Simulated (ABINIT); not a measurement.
**Run report: MnS, hubbard response calculation (part 1 of 4)**

- system: MnS (P6₃mc, 4 atoms in the cell)
- method: Kohn-Sham DFT of a periodic cell, PBEsol, DFT+U, unnamed-code PAW PBE default generated set, frozen core, spin-polarised (ABINIT 10.8.3)

The structure derives from a Materials Project entry.

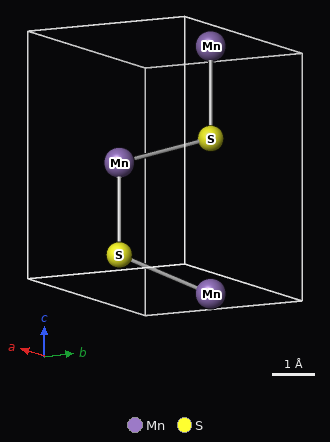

**Figure 1.** The structure as given in the input (ball-and-stick view of the cell of the calculation, seen at an oblique angle). An atom can appear more than once, as a periodic image.

The input:
```
# Datasets
ndtset 3

# Pseudopotentials
pp_dirpath "./"
pseudos "Mn.GGA_PBE-dft.xml, S.GGA_PBE-dft.xml"

# Structure
structure "poscar:POSCAR"
natom 4

# Plane-wave basis
ecut 419.055348 eV
pawecutdg 30.8
pawxcdev 0
pawovlp 30

# k points
kptopt 2
ngkpt 4 4 2
nshiftk 1
shiftk 0.0 0.0 0.0

# Exchange and correlation
ixc -116133

# Bands and occupations
nband 28
occopt 3
tsmear 0.05 eV

# Spin
nsppol 2
spinat
     0.0000000000     0.0000000000     4.0000000000
     0.0000000000     0.0000000000     4.0000000000
     0.0000000000     0.0000000000     0.0000000000
     0.0000000000     0.0000000000     0.0000000000
nsym 1

# DFT+U
usepawu 1
lpawu 2 -1
upawu 0.0 0.0 eV
jpawu 0.0 0.0 eV
dmatpuopt 3

# SCF cycle
nstep 120
tolvrs 1.0e-9

# Output
prteig 0
prtebands 0
prtden 0
prtwf 0

# Linear response
irdwfk 1
macro_uj 4
pawujat 1
pawujv1 -0.1 eV
pawujv2 0.05 eV
pawujv3 0.1 eV
```

File POSCAR:
```
MnS
1.0
    3.9535769233      0.0000000000      0.0000000000
   -1.9767884617      3.4238980514      0.0000000000
    0.0000000000      0.0000000000      6.3425288600
Mn S
2 2
Direct
    0.6666666667      0.3333333333      0.4988446700  Mn
    0.3333333333      0.6666666667      0.9988446700  Mn
    0.3333333333      0.6666666667      0.6261543000  S
    0.6666666667      0.3333333333      0.1261543000  S
```

File gs.abi:
```
# Pseudopotentials
pp_dirpath "./"
pseudos "Mn.GGA_PBE-dft.xml, S.GGA_PBE-dft.xml"

# Structure
structure "poscar:POSCAR"
natom 4

# Plane-wave basis
ecut 419.055348 eV
pawecutdg 30.8
pawxcdev 0
pawovlp 30

# k points
kptopt 2
ngkpt 4 4 2
nshiftk 1
shiftk 0.0 0.0 0.0

# Exchange and correlation
ixc -116133

# Bands and occupations
nband 28
occopt 3
tsmear 0.05 eV

# Spin
nsppol 2
spinat
     0.0000000000     0.0000000000     4.0000000000
     0.0000000000     0.0000000000     4.0000000000
     0.0000000000     0.0000000000     0.0000000000
     0.0000000000     0.0000000000     0.0000000000
nsym 1

# DFT+U
usepawu 1
lpawu 2 -1
upawu 0.0 0.0 eV
jpawu 0.0 0.0 eV
dmatpuopt 3

# SCF cycle
nstep 120
tolvrs 1.0e-9

# Output
prteig 0
prtebands 0
prtden 0
```

Hardware: 1 thread of Arm Neoverse V1, 112 GiB of memory available, shared host.

Launched with:
```bash
abinit gs.abi > log 2>&1
ln -s gso_WFK runi_DS1_WFK
ln -s gso_WFK runi_DS2_WFK
ln -s gso_WFK runi_DS3_WFK
abinit run.abi > log 2>&1
lruj runo_DS1_LRUJ.nc runo_DS2_LRUJ.nc runo_DS3_LRUJ.nc > lruj.log 2>&1
```

Log:
```
.Version 10.8.3 of ABINIT
 DATASET    1 : space group P1 (#  1); Bravais aP (primitive triclinic)
================================================================================
 Values of the parameters that define the memory need for DATASET  1.
     intxc =       0    ionmov =       0      iscf =      17    lmnmax =      31
     lnmax =       9     mgfft =      45  mpssoang =       4    mqgrid =    3001
     natom =       4  nloc_mem =       2    nspden =       2   nspinor =       1
    nsppol =       2      nsym =       1    n1xccc =       1    ntypat =       2
    occopt =       3   xclevel =       2
       mpw =        1683          nfft =       40500          nkpt =          20
 PAW method is used; the additional fine FFT grid is defined by:
   mgfftf=        60    nfftf =     96000
================================================================================
================================================================================

 DATASET    2 : space group P1 (#  1); Bravais aP (primitive triclinic)
================================================================================
 Values of the parameters that define the memory need for DATASET  2.
     intxc =       0    ionmov =       0      iscf =      17    lmnmax =      31
     lnmax =       9     mgfft =      45  mpssoang =       4    mqgrid =    3001
     natom =       4  nloc_mem =       2    nspden =       2   nspinor =       1
    nsppol =       2      nsym =       1    n1xccc =       1    ntypat =       2
    occopt =       3   xclevel =       2
       mpw =        1683          nfft =       40500          nkpt =          20
 PAW method is used; the additional fine FFT grid is defined by:
   mgfftf=        60    nfftf =     96000
================================================================================
================================================================================

 DATASET    3 : space group P1 (#  1); Bravais aP (primitive triclinic)
================================================================================
 Values of the parameters that define the memory need for DATASET  3.
     intxc =       0    ionmov =       0      iscf =      17    lmnmax =      31
     lnmax =       9     mgfft =      45  mpssoang =       4    mqgrid =    3001
     natom =       4  nloc_mem =       2    nspden =       2   nspinor =       1
    nsppol =       2      nsym =       1    n1xccc =       1    ntypat =       2
    occopt =       3   xclevel =       2
       mpw =        1683          nfft =       40500          nkpt =          20
 PAW method is used; the additional fine FFT grid is defined by:
   mgfftf=        60    nfftf =     96000
================================================================================
================================================================================

--------------------------------------------------------------------------------
------------- Echo of variables that govern the present computation ------------
--------------------------------------------------------------------------------
 -outvars: echo values of preprocessed input variables --------
            acell      1.0000000000E+00  1.0000000000E+00  1.0000000000E+00 Bohr
              amu      5.49380500E+01  3.20660000E+01
         atvshift1      -0.00367   -0.00367   -0.00367   -0.00367   -0.00367
                         0.00367    0.00367    0.00367    0.00367    0.00367
                         0.00000    0.00000    0.00000    0.00000    0.00000
                         0.00000    0.00000    0.00000    0.00000    0.00000
                         0.00000    0.00000    0.00000    0.00000    0.00000
                         0.00000    0.00000    0.00000    0.00000    0.00000
                         0.00000    0.00000    0.00000    0.00000    0.00000
                         0.00000    0.00000    0.00000    0.00000    0.00000
         atvshift2       0.00184    0.00184    0.00184    0.00184    0.00184
                        -0.00184   -0.00184   -0.00184   -0.00184   -0.00184
                         0.00000    0.00000    0.00000    0.00000    0.00000
                         0.00000    0.00000    0.00000    0.00000    0.00000
                         0.00000    0.00000    0.00000    0.00000    0.00000
                         0.00000    0.00000    0.00000    0.00000    0.00000
                         0.00000    0.00000    0.00000    0.00000    0.00000
                         0.00000    0.00000    0.00000    0.00000    0.00000
         atvshift3       0.00367    0.00367    0.00367    0.00367    0.00367
                        -0.00367   -0.00367   -0.00367   -0.00367   -0.00367
                         0.00000    0.00000    0.00000    0.00000    0.00000
                         0.00000    0.00000    0.00000    0.00000    0.00000
                         0.00000    0.00000    0.00000    0.00000    0.00000
                         0.00000    0.00000    0.00000    0.00000    0.00000
                         0.00000    0.00000    0.00000    0.00000    0.00000
                         0.00000    0.00000    0.00000    0.00000    0.00000
           diemix      4.50000000E-01
        dmatpuopt           3
             ecut      1.54000000E+01 Hartree
           irdwfk           1
              ixc     -116133
           jdtset        1    2    3
           kptopt           2
         kptrlatt        4    0    0      0    4    0      0    0    2
          kptrlen      2.39712850E+01
            lpawu           2      -1
         macro_uj        4
            natom           4
            nband          28
        natvshift        5
           ndtset           3
            ngfft          30      30      45
          ngfftdg          40      40      60
             nkpt          20
           nspden           2
           nsppol           2
            nstep         120
             nsym           1
           ntypat           2
           occopt           3
        pawecutdg      3.08000000E+01 Hartree
          pawovlp      3.0000000000E+01
           pawujv1    -3.6749322176E-03 Hartree
           pawujv2     1.8374661088E-03 Hartree
           pawujv3     3.6749322176E-03 Hartree
         pawxcdev           0
           prtden           0
        prtebands           0
           prteig           0
            prtwf           0
            rprim      7.4711776027E+00  0.0000000000E+00  0.0000000000E+00
                      -3.7355888015E+00  6.4702296002E+00  0.0000000000E+00
                       0.0000000000E+00  0.0000000000E+00  1.1985642491E+01
          spgroup           1
           spinat      0.0000000000E+00  0.0000000000E+00  4.0000000000E+00
                       0.0000000000E+00  0.0000000000E+00  4.0000000000E+00
                       0.0000000000E+00  0.0000000000E+00  0.0000000000E+00
                       0.0000000000E+00  0.0000000000E+00  0.0000000000E+00
           tolvrs      1.00000000E-09
           tsmear      1.83746611E-03 Hartree
            typat      1  1  2  2
          usepawu           1
           useylm           1
           xangst      1.9767884618E+00  1.1412993504E+00  3.1639367161E+00
                      -2.3101206703E-10  2.2825987010E+00  6.3352011461E+00
                      -2.3101206703E-10  2.2825987010E+00  3.9714017186E+00
                       1.9767884618E+00  1.1412993504E+00  8.0013728856E-01
            xcart      3.7355888017E+00  2.1567431998E+00  5.9789738732E+00
                      -4.3654953847E-10  4.3134864003E+00  1.1971795119E+01
                      -4.3654953847E-10  4.3134864003E+00  7.5048615840E+00
                       3.7355888017E+00  2.1567431998E+00  1.5120403385E+00
             xred      6.6666666670E-01  3.3333333330E-01  4.9884467000E-01
                       3.3333333330E-01  6.6666666670E-01  9.9884467000E-01
                       3.3333333330E-01  6.6666666670E-01  6.2615430000E-01
                       6.6666666670E-01  3.3333333330E-01  1.2615430000E-01
            znucl       25.00000   16.00000

================================================================================

 chkinp: Checking input parameters for consistency, jdtset=   1.

 chkinp: Checking input parameters for consistency, jdtset=   2.

 chkinp: Checking input parameters for consistency, jdtset=   3.

================================================================================
== DATASET  1 ==================================================================

--- !DatasetInfo
iteration_state: {dtset: 1, }
dimensions: {natom: 4, nkpt: 20, mband: 28, nsppol: 2, nspinor: 1, nspden: 2, mpw: 1683, }
cutoff_energies: {ecut:  15.4, pawecutdg:  30.8, }
electrons: {nelect:   4.20000000E+01, charge:   0.00000000E+00, occopt:   3.00000000E+00, tsmear:   1.83746611E-03, }
meta: {optdriver: 0, ionmov: 0, optcell: 0, iscf: 17, paral_kgb: 0, }
...

 Real(R)+Recip(G) space primitive vectors, cartesian coordinates (Bohr,Bohr^-1):
 R(1)=  7.4711776  0.0000000  0.0000000  G(1)=  0.1338477  0.0772770  0.0000000
 R(2)= -3.7355888  6.4702296  0.0000000  G(2)=  0.0000000  0.1545540  0.0000000
 R(3)=  0.0000000  0.0000000 11.9856425  G(3)=  0.0000000  0.0000000  0.0834332
 Unit cell volume ucvol=  5.7938877E+02 bohr^3
 Angles (23,13,12)=  9.00000000E+01  9.00000000E+01  1.20000000E+02 degrees

 Coarse grid specifications (used for wave-functions):

 getcut: wavevector=  0.0000  0.0000  0.0000  ngfft=  30  30  45
         ecut(hartree)=     15.400   => boxcut(ratio)=   2.07810

 Fine grid specifications (used for densities):

 getcut: wavevector=  0.0000  0.0000  0.0000  ngfft=  40  40  60
         ecut(hartree)=     30.800   => boxcut(ratio)=   2.00378

--- Pseudopotential description ------------------------------------------------
- pspini: atom type   1  psp file is ./Mn.GGA_PBE-dft.xml
 Pseudopotential format is: paw10
 basis_size (lnmax)=  9 (lmn_size= 31), orbitals=   0   0   0   1   1   2   2   2   3
 Spheres core radius: rc_sph= 2.63805767
 Shapefunction is NUMERIC type: directly read from atomic data file
 Radius for shape functions =  2.63805767
 Compensation charge density is not taken into account in XC energy/potential

- pspini: atom type   2  psp file is ./S.GGA_PBE-dft.xml
 Pseudopotential format is: paw10
 basis_size (lnmax)=  6 (lmn_size= 18), orbitals=   0   0   1   1   2   2
 Spheres core radius: rc_sph= 2.49065903
 Shapefunction is NUMERIC type: directly read from atomic data file
 Radius for shape functions =  2.49065903
 Compensation charge density is not taken into account in XC energy/potential

   3.42432485E+03                                ecore*ucvol(ha*bohr**3)
--------------------------------------------------------------------------------

-inwffil : will read wavefunctions from disk file runi_DS1_WFK

 ******************************************
 DFT+U Method used: FLL
 ******************************************

================================================================================

--- !BeginCycle
iteration_state: {dtset: 1, }
solver: {iscf: 17, nstep: 120, nline: 4, wfoptalg: 10, }
tolerances: {tolvrs: 1.00E-09, }
...

     iter   Etot(hartree)      deltaE(h)  residm     nres2   difmagsph maxmagsph
 ETOT  1  -230.16030800763    -2.302E+02 7.156E-06 1.618E-03 4.480E+00 4.480E+00
 ETOT  2  -230.16030643088     1.577E-06 1.226E-06 1.558E-03 7.674E-04 4.480E+00
 ETOT  3  -230.16030712172    -6.908E-07 8.163E-07 3.366E-04 1.131E-03 4.481E+00
 ETOT  4  -230.16030766090    -5.392E-07 1.142E-06 4.238E-05 5.973E-04 4.481E+00
 ETOT  5  -230.16030820963    -5.487E-07 7.670E-08 3.457E-05 5.297E-04 4.481E+00
 ETOT  6  -230.16030857074    -3.611E-07 1.274E-07 1.529E-05 2.580E-04 4.481E+00
 ETOT  7  -230.16030896037    -3.896E-07 8.463E-08 6.516E-06 3.899E-04 4.482E+00
 ETOT  8  -230.16030901388    -5.352E-08 4.528E-08 3.776E-06 2.104E-05 4.482E+00
 ETOT  9  -230.16030913719    -1.233E-07 5.531E-08 1.898E-06 9.387E-05 4.482E+00
 ETOT 10  -230.16030918193    -4.475E-08 2.013E-08 1.280E-06 3.705E-05 4.482E+00
 ETOT 11  -230.16030925434    -7.241E-08 1.844E-08 4.356E-07 8.510E-05 4.482E+00
 ETOT 12  -230.16030927228    -1.793E-08 1.656E-08 2.343E-07 2.404E-05 4.482E+00
 ETOT 13  -230.16030927413    -1.854E-09 3.510E-09 1.033E-07 1.102E-05 4.482E+00
 ETOT 14  -230.16030928206    -7.923E-09 1.429E-08 4.198E-08 2.054E-05 4.482E+00
 ETOT 15  -230.16030928284    -7.849E-10 3.472E-09 8.228E-09 4.772E-06 4.482E+00
 ETOT 16  -230.16030928312    -2.824E-10 1.833E-09 4.653E-09 2.853E-06 4.482E+00
 ETOT 17  -230.16030928324    -1.149E-10 6.864E-10 2.563E-09 1.740E-06 4.482E+00
 ETOT 18  -230.16030928336    -1.223E-10 3.181E-10 1.122E-09 1.639E-06 4.482E+00
 ETOT 19  -230.16030928341    -4.675E-11 1.452E-10 5.466E-10 1.352E-06 4.482E+00

 At SCF step   19       nres2   =  5.47E-10 < tolvrs=  1.00E-09 =>converged.

 Cartesian components of stress tensor (hartree/bohr^3)
  sigma(1 1)=  4.03650869E-05  sigma(3 2)= -1.40941199E-12
  sigma(2 2)=  4.03650838E-05  sigma(3 1)= -6.85570674E-10
  sigma(3 3)= -3.38035566E-05  sigma(2 1)=  9.52003184E-14

--- !ResultsGS
iteration_state: {dtset: 1, }
comment   : Summary of ground state results
lattice_vectors:
- [  7.4711776,   0.0000000,   0.0000000, ]
- [ -3.7355888,   6.4702296,   0.0000000, ]
- [  0.0000000,   0.0000000,  11.9856425, ]
lattice_lengths: [   7.47118,    7.47118,   11.98564, ]
lattice_angles: [ 90.000,  90.000, 120.000, ] # degrees, (23, 13, 12)
lattice_volume:   5.7938877E+02
convergence: {deltae: -4.675E-11, res2:  5.466E-10, residm:  1.452E-10, diffor: null, }
etotal    :  -2.30160309E+02
entropy   :   0.00000000E+00
fermie    :   1.41426467E-01
cartesian_stress_tensor: # hartree/bohr^3
- [  4.03650869E-05,   9.52003184E-14,  -6.85570674E-10, ]
- [  9.52003184E-14,   4.03650838E-05,  -1.40941199E-12, ]
- [ -6.85570674E-10,  -1.40941199E-12,  -3.38035566E-05, ]
pressure_GPa:  -4.6021E-01
xred      :
- [  6.6667E-01,   3.3333E-01,   4.9884E-01, Mn]
- [  3.3333E-01,   6.6667E-01,   9.9884E-01, Mn]
- [  3.3333E-01,   6.6667E-01,   6.2615E-01,  S]
- [  6.6667E-01,   3.3333E-01,   1.2615E-01,  S]
cartesian_forces: # hartree/bohr
- [ -1.15744348E-07,   7.49286106E-08,   5.28410608E-03, ]
- [ -1.09080505E-07,  -8.41779876E-08,   5.10050383E-03, ]
- [  1.14700505E-07,  -5.99017635E-09,  -4.55191377E-03, ]
- [  1.10124347E-07,   1.52395533E-08,  -5.83269614E-03, ]
force_length_stats: {min:   4.55191377E-03, max:   5.83269614E-03, mean:   5.19230496E-03, }
...

 Integrated electronic and magnetization densities in atomic spheres:
 ------------------------------------------------------------------------------------------------------------
 Radius=ratsph(iatom), smearing ratsm=  0.0000. Diff(up-dn)=approximate z local magnetic moment.
    Atom    Radius    up_density   dn_density  Total(up+dn)  Diff(up-dn)
    1 Mn   2.63806     9.323716     4.841799     14.165515     4.481917
    2 Mn   2.63806     9.313270     4.855613     14.168883     4.457658
    3  S   2.49066     2.830952     2.636071      5.467023     0.194881
    4  S   2.49066     2.831337     2.634057      5.465394     0.197280
 ------------------------------------------------------------------------------------------------------------
  Sum:                24.299275    14.967540     39.266815     9.331735
 Total magnetization (from the atomic spheres):                9.331735
 Total magnetization (exact up - dn):                          9.805958

 ---------- DFT+U DATA ---------------------------------------------------

 ====== For Atom     1, occupations for correlated orbitals. lpawu =   2

 Atom   1. Occ. for lpawu and for spin  1 =   4.68730
 Atom   1. Occ. for lpawu and for spin  2 =   0.37193
 => On atom   1,  local Mag. for lpawu is       -4.315369

 == Occupation matrix for correlated orbitals:
```

The ABINIT run behind this (4 atoms in its input) took 23 min of wall time on one thread of Arm Neoverse V1. The machine was shared with other jobs, which can slow a run.
